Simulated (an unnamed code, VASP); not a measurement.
## ZnS in two plane-wave programs

Wanted: the spread between two codes on one cell, functional and k mesh. The cell comes out of the VASP series on this material, whose earlier steps may have relaxed, scaled or displaced it; both programs get it as it stands.

Main program and level: unnamed code; plane waves, with VASP 6.6.1 beside it; zone-centre phonons at PBEsol and band structure at HSE06.

**1. The starting structure**

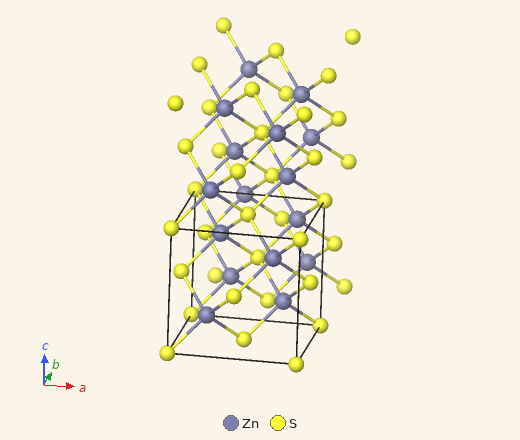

The cell as given, from a free direction (zinc blue, sulfur yellow). 1×2×2 cells are drawn. This picture shows the conventional cell, with its axes. Bonds to atoms that aren't drawn are left out. Some periodic images of atoms are drawn too.

As a file:

```xyz
2
Lattice="0.0000 2.7020 2.7020 2.7020 0.0000 2.7020 2.7020 2.7020 0.0000" Properties=species:S:1:pos:R:3 pbc="T T T"
Zn    4.0530    4.0530    4.0530
S     0.0000    0.0000    0.0000
```

**2. VASP: zone-centre phonons, PBEsol**

Second derivatives magnify differences that forces hide, and they need a tight electronic threshold.

Lines of VASP's logs that name or quote its potential files are left out.

File INCAR:

```
SYSTEM = ZnS
PREC = Accurate
ENCUT = 400
EDIFF = 1E-08
NELM = 100
ISMEAR = 0
SIGMA = 0.02
LREAL = .FALSE.
ALGO = Normal
GGA = PS
NBANDS = 15
LORBIT = 11
LWAVE = .FALSE.
LCHARG = .FALSE.
KPAR = 4
IBRION = 8
LEPSILON = .TRUE.
```

File POSCAR:

```
ZnS
1.0
    0.0000000000      2.7020000000      2.7020000000
    2.7020000000      0.0000000000      2.7020000000
    2.7020000000      2.7020000000      0.0000000000
Zn S
1 1
Direct
    0.7500000000      0.7500000000      0.7500000000
    0.0000000000      0.0000000000      0.0000000000
```

File KPOINTS:

```
Automatic mesh
0
Gamma
12 12 12
0 0 0
```

The projector-augmented-wave data sets are Zn and S (PBE family, release 64).

Started as:

```
$ mpirun -np 4 vasp_std
```

Numbers of over 12 decimals in the logs are rounded to 6 here.

Output:

```text
[banner, memory and clock lines left out]
running    4 mpi-ranks, on    1 nodes
 distrk:  each k-point on    1 cores,    4 groups
 distr:  one band on    1 cores,    1 groups

 POSCAR found type information on POSCAR ZnS
 POSCAR found :  2 types and       2 ions
|                                                                             |
|               ----> ADVICE to this user running VASP <----                  |
|                                                                             |
|     You enforced a specific xc type in the INCAR file but a different       |
|     [... a line on the potential file left out ...]
|     I HOPE YOU KNOW WHAT YOU ARE DOING!                                     |
|                                                                             |

 LDA part: xc-table for (Slater+PW92), standard interpolation
 POSCAR, INCAR and KPOINTS ok, starting setup
 FFT: planning ... GRIDC
 FFT: planning ... GRID_SOFT
 FFT: planning ... GRID
 WAVECAR not read
 entering main loop
       N       E                     dE             d eps       ncg     rms          rms(c)
DAV:   1     0.717823549068E+02    0.71782E+02   -0.73389E+03  2160   0.117E+03
DAV:   2    -0.350871528552E+01   -0.75291E+02   -0.70528E+02  2419   0.232E+02
DAV:   3    -0.794210572966E+01   -0.44334E+01   -0.44135E+01  2671   0.571E+01
DAV:   4    -0.798587981357E+01   -0.43774E-01   -0.43757E-01  2594   0.590E+00
DAV:   5    -0.798640374352E+01   -0.52393E-03   -0.52392E-03  2734   0.622E-01    0.664E+00
DAV:   6    -0.760303938855E+01    0.38336E+00   -0.83597E-01  3131   0.343E+01    0.521E+00
DAV:   7    -0.758423130600E+01    0.18808E-01   -0.24502E-01  2489   0.506E+00    0.254E+00
DAV:   8    -0.758100355103E+01    0.32278E-02   -0.50765E-03  2999   0.887E-01    0.612E-01
DAV:   9    -0.758083327708E+01    0.17027E-03   -0.95098E-04  2559   0.277E-01    0.923E-02
DAV:  10    -0.758091970765E+01   -0.86431E-04   -0.15321E-04  2596   0.986E-02    0.304E-02
DAV:  11    -0.758091222964E+01    0.74780E-05   -0.25630E-05  2734   0.468E-02    0.674E-03
DAV:  12    -0.758091242938E+01   -0.19974E-06   -0.25645E-06  2538   0.216E-02    0.379E-03
DAV:  13    -0.758091239855E+01    0.30823E-07   -0.30278E-07  2447   0.471E-03    0.987E-04
DAV:  14    -0.758091239468E+01    0.38742E-08   -0.33019E-08  2982   0.424E-03
   1 F= -.75809124E+01 E0= -.75809124E+01  d E =-.282719E-33
 Linear response reoptimize wavefunctions to high precision
DAV:   1    -0.758091239463E+01    0.52069E-10   -0.14027E-08  2958   0.177E-03
DAV:   2    -0.758091239479E+01   -0.15962E-09   -0.13146E-09  1405   0.301E-04
DAV:   3    -0.758091239477E+01    0.16826E-10   -0.58912E-11  1227   0.640E-05
 Linear response G [H, r] |phi>, progress :
  Direction:   1
       N       E                     dE             d eps       ncg     rms
RMM:   1    -0.512336193020E+02   -0.51234E+02    0.10852E+02  3679   0.693E+01
RMM:   2    -0.506193974459E+02    0.61422E+00   -0.94042E+00  3745   0.249E+01
RMM:   3    -0.508077727552E+02   -0.18838E+00   -0.59261E-01  4053   0.575E+00
RMM:   4    -0.508149588982E+02   -0.71861E-02   -0.20139E-02  4134   0.113E+00
RMM:   5    -0.508151443727E+02   -0.18547E-03   -0.30716E-04  4244   0.260E-01
RMM:   6    -0.508153143632E+02   -0.16999E-03   -0.25607E-04  4250   0.685E-02
RMM:   7    -0.508152988614E+02    0.15502E-04    0.31456E-05  4303   0.198E-02
RMM:   8    -0.508153073328E+02   -0.84713E-05   -0.37928E-05  4330   0.652E-03
RMM:   9    -0.508153061047E+02    0.12280E-05   -0.17895E-05  3989   0.242E-03
RMM:  10    -0.508153055911E+02    0.51363E-06   -0.52277E-05  3268   0.126E-03
RMM:  11    -0.508153040976E+02    0.14935E-05   -0.55026E-06  2846   0.830E-04
RMM:  12    -0.508153042504E+02   -0.15283E-06   -0.48435E-05  2515   0.741E-04
RMM:  13    -0.508153045170E+02   -0.26659E-06   -0.29611E-05  2297   0.670E-04
RMM:  14    -0.508153042752E+02    0.24186E-06   -0.48186E-05  2136   0.684E-04
RMM:  15    -0.508153045394E+02   -0.26429E-06   -0.50283E-05  2015   0.670E-04
RMM:  16    -0.508153036399E+02    0.89956E-06   -0.48936E-05  1904   0.686E-04
 Linear response G [H, r] |phi>, progress :
  Direction:   2
       N       E                     dE             d eps       ncg     rms
RMM:   1    -0.522350108933E+02   -0.52235E+02    0.81090E+01  3684   0.676E+01
RMM:   2    -0.523750061744E+02   -0.14000E+00   -0.83878E+00  3704   0.236E+01
RMM:   3    -0.525056405687E+02   -0.13063E+00   -0.49101E-01  4018   0.525E+00
RMM:   4    -0.525111578806E+02   -0.55173E-02   -0.17278E-02  4153   0.105E+00
RMM:   5    -0.525113132795E+02   -0.15540E-03   -0.44571E-04  4215   0.248E-01
RMM:   6    -0.525114551005E+02   -0.14182E-03   -0.19714E-04  4235   0.648E-02
RMM:   7    -0.525114383381E+02    0.16762E-04    0.75119E-05  4264   0.188E-02
RMM:   8    -0.525114470176E+02   -0.86795E-05    0.52010E-06  4289   0.640E-03
[...]
Direction:   1
       N       E                     dE             d eps       ncg     rms          rms(c)
RMM:   1    -0.654891746467E+00   -0.65489E+00   -0.25924E+00  2945   0.389E+00
RMM:   2    -0.688408518506E+00   -0.33517E-01   -0.15040E-02  3853   0.843E-01
RMM:   3    -0.688721319337E+00   -0.31280E-03   -0.46715E-04  3917   0.146E-01
RMM:   4    -0.688728990666E+00   -0.76713E-05   -0.37070E-05  3959   0.291E-02
[...]
RMM:   7    -0.590541735404E+00   -0.67046E-03   -0.18013E-05 14904   0.248E-02    0.217E-03
RMM:   8    -0.590570144632E+00   -0.28409E-04   -0.71917E-07 15613   0.486E-03    0.171E-03
RMM:   9    -0.590567781579E+00    0.23631E-05   -0.34429E-07 15611   0.172E-03    0.485E-04
RMM:  10    -0.590573173723E+00   -0.53921E-05    0.31305E-09 15284   0.401E-04    0.226E-04
RMM:  11    -0.590571477955E+00    0.16958E-05   -0.63841E-09 14391   0.235E-04    0.117E-05
RMM:  12    -0.590571376311E+00    0.10164E-06   -0.16728E-08 10484   0.633E-05    0.973E-06
 change of polarisation eV/A/(eV/A) component  1 :     1.107     0.216     0.132
 dielectric tensor                  component  1 :     6.079     0.993     0.608
 Linear response to external field, progress :
  Direction:   2
       N       E                     dE             d eps       ncg     rms          rms(c)
RMM:   1    -0.570970783206E+00   -0.57097E+00   -0.22262E+00 11265   0.373E+00
RMM:   2    -0.602160636286E+00   -0.31190E-01   -0.14606E-02 15165   0.819E-01    0.144E+00
RMM:   3    -0.567899324649E+00    0.34261E-01   -0.27268E-02 14693   0.870E-01    0.755E-01
RMM:   4    -0.578248594381E+00   -0.10349E-01   -0.18888E-02 14961   0.736E-01    0.194E-01
RMM:   5    -0.588902798256E+00   -0.10654E-01   -0.10518E-03 14818   0.202E-01    0.479E-02
RMM:   6    -0.589872934950E+00   -0.97014E-03   -0.13790E-04 15117   0.680E-02    0.257E-02
RMM:   7    -0.590542104198E+00   -0.66917E-03   -0.22640E-05 14896   0.247E-02    0.217E-03
RMM:   8    -0.590569977238E+00   -0.27873E-04   -0.10309E-06 15616   0.485E-03    0.170E-03
RMM:   9    -0.590567670869E+00    0.23064E-05   -0.40343E-07 15619   0.171E-03    0.484E-04
RMM:  10    -0.590573059107E+00   -0.53882E-05   -0.26802E-08 15283   0.400E-04    0.225E-04
RMM:  11    -0.590571321853E+00    0.17373E-05    0.47760E-09 14397   0.235E-04    0.119E-05
RMM:  12    -0.590571219614E+00    0.10224E-06    0.39031E-08 10448   0.633E-05    0.964E-06
 change of polarisation eV/A/(eV/A) component  2 :     0.180     1.107     0.117
 dielectric tensor                  component  2 :     0.826     6.079     0.537
 Linear response to external field, progress :
  Direction:   3
       N       E                     dE             d eps       ncg     rms          rms(c)
RMM:   1    -0.570986662797E+00   -0.57099E+00   -0.22264E+00 11265   0.373E+00
RMM:   2    -0.602165460214E+00   -0.31179E-01   -0.14643E-02 15164   0.819E-01    0.144E+00
RMM:   3    -0.567900343687E+00    0.34265E-01   -0.27236E-02 14680   0.869E-01    0.755E-01
RMM:   4    -0.578251456259E+00   -0.10351E-01   -0.18900E-02 14958   0.736E-01    0.194E-01
RMM:   5    -0.588904224803E+00   -0.10653E-01   -0.10538E-03 14810   0.202E-01    0.479E-02
RMM:   6    -0.589872471169E+00   -0.96825E-03   -0.13849E-04 15110   0.682E-02    0.257E-02
RMM:   7    -0.590542108859E+00   -0.66964E-03   -0.22724E-05 14900   0.248E-02    0.217E-03
RMM:   8    -0.590570109669E+00   -0.28001E-04   -0.10447E-06 15615   0.487E-03    0.171E-03
RMM:   9    -0.590567711062E+00    0.23986E-05   -0.41965E-07 15611   0.172E-03    0.485E-04
RMM:  10    -0.590573130461E+00   -0.54194E-05   -0.44625E-08 15297   0.401E-04    0.225E-04
RMM:  11    -0.590571393056E+00    0.17374E-05   -0.14167E-08 14396   0.236E-04    0.119E-05
RMM:  12    -0.590571299354E+00    0.93702E-07    0.17583E-08 10485   0.630E-05    0.964E-06
 change of polarisation eV/A/(eV/A) component  3 :     0.149     0.200     1.107
 dielectric tensor                  component  3 :     0.683     0.918     6.079
 Linear response DOF=           2
 Linear response progress:
  Degree of freedom:   1/  2
       N       E                     dE             d eps       ncg     rms          rms(c)
RMM:   1    -0.211549552362E+00   -0.21155E+00   -0.71909E-03 11875   0.205E+00
RMM:   2    -0.209686229748E+00    0.18633E-02   -0.28367E-03 13486   0.424E-01    0.112E-01
RMM:   3    -0.209399977706E+00    0.28625E-03   -0.49067E-05 15915   0.612E-02    0.658E-02
RMM:   4    -0.209011280489E+00    0.38870E-03   -0.10104E-05 15720   0.250E-02    0.281E-03
RMM:   5    -0.209002338287E+00    0.89422E-05    0.34923E-07 16464   0.362E-03    0.126E-03
RMM:   6    -0.209004444564E+00   -0.21063E-05   -0.87737E-08 15998   0.161E-03    0.356E-04
RMM:   7    -0.209004419608E+00    0.24956E-07    0.33903E-08 16377   0.433E-04    0.868E-05
RMM:   8    -0.209004273230E+00    0.14638E-06    0.20700E-09 16490   0.154E-04    0.284E-05
RMM:   9    -0.209004128140E+00    0.14509E-06    0.40079E-09 16364   0.571E-05    0.462E-06
RMM:  10    -0.209004145674E+00   -0.17534E-07    0.12765E-09 16894   0.150E-05    0.289E-06
RMM:  11    -0.209004163902E+00   -0.18228E-07    0.38866E-10 15537   0.842E-06    0.608E-07
RMM:  12    -0.209004165346E+00   -0.14438E-08    0.31067E-10 13329   0.449E-06    0.185E-07
 first order change of Fermi-energy  -0.52700E-04
 force on displaced ion       1 direction 1 :  -5.650  -0.000  -0.000
 Born effective charge ion    1 direction 1 :   1.991   0.000   0.000
 Linear response progress:
  Degree of freedom:   2/  2
       N       E                     dE             d eps       ncg     rms          rms(c)
RMM:   1    -0.106328659863E+00   -0.10633E+00    0.49085E-02 20898   0.222E+00
RMM:   2    -0.104007981896E+00    0.23207E-02   -0.47993E-03 13586   0.636E-01    0.161E-01
RMM:   3    -0.104366806351E+00   -0.35882E-03   -0.28851E-04 14542   0.134E-01    0.793E-02
RMM:   4    -0.104743594086E+00   -0.37679E-03   -0.38889E-05 14832   0.481E-02    0.159E-02
RMM:   5    -0.104769972555E+00   -0.26378E-04   -0.13394E-06 15370   0.121E-02    0.921E-03
RMM:   6    -0.104755439847E+00    0.14533E-04    0.36331E-07 14954   0.351E-03    0.437E-03
RMM:   7    -0.104758822093E+00   -0.33822E-05   -0.14670E-07 14777   0.124E-03    0.387E-04
RMM:   8    -0.104758915543E+00   -0.93449E-07    0.16529E-08 15646   0.276E-04    0.591E-05
RMM:   9    -0.104758416582E+00    0.49896E-06   -0.36411E-09 14904   0.104E-04    0.294E-05
RMM:  10    -0.104758641038E+00   -0.22446E-06    0.38920E-09 15379   0.355E-05    0.107E-05
RMM:  11    -0.104758670511E+00   -0.29473E-07   -0.17474E-09 15542   0.154E-05    0.619E-06
RMM:  12    -0.104758663665E+00    0.68455E-08   -0.86390E-10 12926   0.558E-06    0.482E-07
 first order change of Fermi-energy   0.30718E-03
 force on displaced ion       2 direction 1 :  -5.644   0.000   0.000
 Born effective charge ion    2 direction 1 :  -1.992   0.000   0.000
 Born effective charges drift removed
 Linear response finished
```

OUTCAR, selected parts (step 2):

```text
ion  position               nearest neighbor table
   1  0.750  0.750  0.750-   2 2.34   2 2.34   2 2.34   2 2.34
   2  0.000  0.000  0.000-   1 2.34   1 2.34   1 2.34   1 2.34

  LATTYP: Found a face centered cubic cell.
 ALAT       =     5.4040000000

 Subroutine GETGRP returns: Found 24 space group operations
 (whereof 24 operations were pure point group operations)

The static configuration has the point symmetry T_d .

 Found     72 irreducible k-points:

   k-points           NKPTS =     72   k-points in BZ     NKDIM =     72   number of bands    NBANDS=     15

   dimension x,y,z NGX =    28 NGY =   28 NGZ =   28
   dimension x,y,z NGXF=    56 NGYF=   56 NGZF=   56

   ENCUT  =  400.0 eV  29.40 Ry    5.42 a.u.   6.23  6.23  6.23*2*pi/ulx,y,z

   NELECT =      18.0000    total number of electrons

 k-points in reciprocal lattice and weights: Automatic mesh
   0.00000000  0.00000000  0.00000000       0.001
   0.08333333  0.00000000  0.00000000       0.005
   0.16666667  0.00000000  0.00000000       0.005
   0.25000000  0.00000000  0.00000000       0.005
   0.33333333  0.00000000  0.00000000       0.005
   0.41666667  0.00000000  0.00000000       0.005
   0.50000000  0.00000000  0.00000000       0.002
   0.08333333  0.08333333  0.00000000       0.003
   0.16666667  0.08333333  0.00000000       0.014
[...]
-0.33333333  0.50000000  0.16666667       0.007
  -0.25000000  0.50000000  0.25000000       0.003

 average (electrostatic) potential at core
       1 -36.0791       2 -88.6914

  Total       -0.4989595     -0.4989595     -0.4989595      0.0000000     -0.0000000     -0.0000000
  in kB      -20.2623504    -20.2623504    -20.2623504      0.0000000     -0.0000000     -0.0000000
  external PRESSURE =     -20.2623504 kB  Pullay stress =       0.0000000 kB

  energy-cutoff  :      400.00
  volume of cell :       39.45
      direct lattice vectors                 reciprocal lattice vectors
     0.000000000  2.702000000  2.702000000    -0.185048113  0.185048113  0.185048113
     2.702000000  0.000000000  2.702000000     0.185048113 -0.185048113  0.185048113
     2.702000000  2.702000000  0.000000000     0.185048113  0.185048113 -0.185048113

 POSITION                                       TOTAL-FORCE (eV/Angst)
 -----------------------------------------------------------------------------------
      4.05300      4.05300      4.05300        -0.000000     -0.000000     -0.000000
      0.00000      0.00000      0.00000         0.000000      0.000000      0.000000
 -----------------------------------------------------------------------------------
    total drift:                                0.000001      0.000001      0.000001

 MACROSCOPIC STATIC DIELECTRIC TENSOR (including local field effects in DFT)
 ------------------------------------------------------
           6.079340    -0.000000    -0.000000
          -0.000000     6.079340     0.000000
          -0.000000     0.000000     6.079340
 ------------------------------------------------------

 PIEZOELECTRIC TENSOR (including local field effects)  for field in x, y, z        (C/m^2)
          XX          YY          ZZ          XY          YZ          ZX
  --------------------------------------------------------------------------------
  x    -0.00000    -0.00000    -0.00000     0.00000    -0.67711     0.00000
  y     0.00000     0.00000     0.00000     0.00000     0.00000    -0.67711
  z     0.00000     0.00000    -0.00000    -0.67711     0.00000     0.00000

 BORN EFFECTIVE CHARGES (including local field effects) (in |e|, cummulative output)
 ---------------------------------------------------------------------------------
 ion    1
    1     1.99119    -0.00000    -0.00000
    2    -0.00000     1.99119     0.00000
    3     0.00000     0.00000     1.99119
 ion    2
    1    -1.99119     0.00000     0.00000
    2     0.00000    -1.99119    -0.00000
    3     0.00000     0.00000    -1.99119

 Eigenvectors and eigenvalues of the dynamical matrix
 ----------------------------------------------------

   1 f  =    8.008461 THz    50.318646 2PiTHz  267.133512 cm-1    33.120319 meV
             X         Y         Z           dx          dy          dz
      4.053000  4.053000  4.053000    -0.573825    0.000000    0.000000
      0.000000  0.000000  0.000000     0.818978    0.000000    0.000000

   2 f  =    8.008461 THz    50.318646 2PiTHz  267.133512 cm-1    33.120319 meV
             X         Y         Z           dx          dy          dz
      4.053000  4.053000  4.053000     0.000000    0.573825    0.000000
      0.000000  0.000000  0.000000     0.000000   -0.818978    0.000000

   3 f  =    8.008461 THz    50.318646 2PiTHz  267.133512 cm-1    33.120319 meV
             X         Y         Z           dx          dy          dz
      4.053000  4.053000  4.053000     0.000000    0.000000   -0.573825
      0.000000  0.000000  0.000000     0.000000    0.000000    0.818978

   4 f/i=    0.002084 THz     0.013091 2PiTHz    0.069500 cm-1     0.008617 meV
             X         Y         Z           dx          dy          dz
      4.053000  4.053000  4.053000     0.000000    0.606852   -0.549960
      0.000000  0.000000  0.000000     0.000000    0.425196   -0.385335

   5 f/i=    0.002084 THz     0.013091 2PiTHz    0.069500 cm-1     0.008617 meV
             X         Y         Z           dx          dy          dz
      4.053000  4.053000  4.053000    -0.818978    0.000000    0.000000
      0.000000  0.000000  0.000000    -0.573825    0.000000    0.000000

   6 f/i=    0.002084 THz     0.013091 2PiTHz    0.069500 cm-1     0.008617 meV
             X         Y         Z           dx          dy          dz
      4.053000  4.053000  4.053000     0.000000   -0.549960   -0.606852
      0.000000  0.000000  0.000000     0.000000   -0.385335   -0.425196

 MACROSCOPIC STATIC DIELECTRIC TENSOR IONIC CONTRIBUTION
 ------------------------------------------------------
           3.220162    -0.000000    -0.000000
          -0.000000     3.220162     0.000000
          -0.000000     0.000000     3.220162
 ------------------------------------------------------

 ELASTIC MODULI CONTR FROM IONIC RELAXATION (kBar)
 Direction    XX          YY          ZZ          XY          YZ          ZX
 --------------------------------------------------------------------------------
 XX          -0.0000      0.0000      0.0000      0.0000      0.0000      0.0000
 YY           0.0000     -0.0000      0.0000      0.0000      0.0000      0.0000
 ZZ           0.0000      0.0000     -0.0000      0.0000      0.0000      0.0000
 XY           0.0000      0.0000      0.0000   -181.9491      0.0000      0.0000
 YZ           0.0000      0.0000      0.0000      0.0000   -181.9491      0.0000
 ZX           0.0000      0.0000      0.0000      0.0000      0.0000   -181.9491
 --------------------------------------------------------------------------------

 PIEZOELECTRIC TENSOR IONIC CONTR  for field in x, y, z        (C/m^2)
          XX          YY          ZZ          XY          YZ          ZX
  --------------------------------------------------------------------------------
  x    -0.00000     0.00000     0.00000    -0.00000     0.72025    -0.00000
  y     0.00000    -0.00000    -0.00000     0.00000    -0.00000     0.72025
  z     0.00000     0.00000    -0.00000     0.72025     0.00000     0.00000
```

[end of part 1 of 2]

[Lines on the potential files, build, host, timing and source positions are cut from VASP's logs without a mark.]

[Logs are printed without paths, hosts, clocks, repeated set-up lines and the standing remarks that a program may print on its own settings, such as how far it seeks lower states.]

[Hosts, paths, dates, database ids (printed as entryN), source tags and the programs' standing remarks are cut or masked in the printed files.]
